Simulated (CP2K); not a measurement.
System: WS₂, space group P6_3/mmc (No. 194).

Starting cell:
```xyz
6
Lattice="3.1800 0.0000 0.0000 -1.5900 2.7540 0.0000 0.0000 0.0000 12.5000" Properties=species:S:1:pos:R:3 pbc="T T T"
W     1.5900    0.9180    9.3750
W     0.0000    1.8360    3.1250
S     1.5900    0.9180    4.6875
S     0.0000    1.8360   10.9375
S     1.5900    0.9180    1.5625
S     0.0000    1.8360    7.8125
```

Calculation (CP2K 2026.2): DFT in Gaussian orbitals with a plane-wave density, no spin polarisation; energies at scaled volumes of the given cell, shape and fractions fixed, counted from the fit's minimum, third-order Birch-Murnaghan fit. Level: PBEsol.

```tsv
setting	value
k mesh	10×10×3
occupations	Fermi–Dirac
smearing width	0.05 eV
potentials	GTH PBE with UZH TZVP basis
density cutoff	6123 eV
program settings	ngrids 5, basis sets W TZVP-MOLOPT-PBE-GTH-q14, basis sets S TZVP-MOLOPT-PBE-GTH-q6, cutoff ry 450 Ry, rel cutoff ry 60 Ry
```

What does the calculation give for the energy against volume? The volume takes the values 17.15, 17.52, 17.88, 18.25, 18.61, 18.97, 19.34 Å³/atom.

A third-order Birch–Murnaghan fit gives V0 = 18.00 Å³/atom, B0 = 167 GPa and B′ = 4.4. The energy is 22.87 meV/atom at volume 17.15 Å³/atom and 45.43 meV/atom at 19.34 Å³/atom; the lowest computed point is at volume 17.88 Å³/atom (0.44 meV/atom).

| volume (Å³/atom) | energy (meV/atom) |
| --- | --- |
| 17.15 | 22.87 |
| 17.52 | 7.20 |
| 17.88 | 0.44 |
| 18.25 | 1.66 |
| 18.61 | 10.04 |
| 18.97 | 24.85 |
| 19.34 | 45.43 |

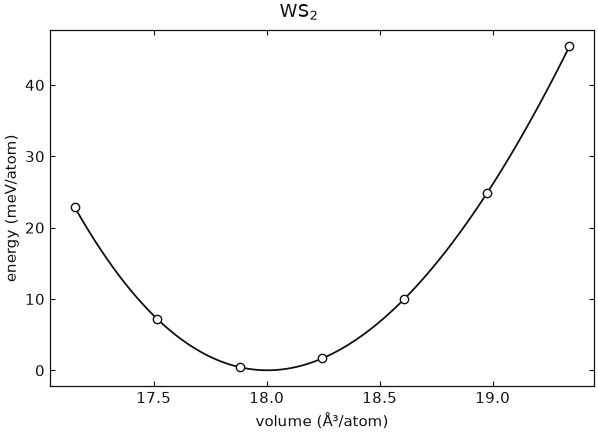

Limits of the calculation: shape and atomic fractions are frozen while scaling, which makes layered, chain and framework solids too stiff.

Run time: the PBEsol equation of state behind this (6 atoms in its input) took 5.1 min (wall time) on 3 threads of Intel Xeon Platinum 8375C (Ice Lake). The host was shared with other jobs, which can slow a run.
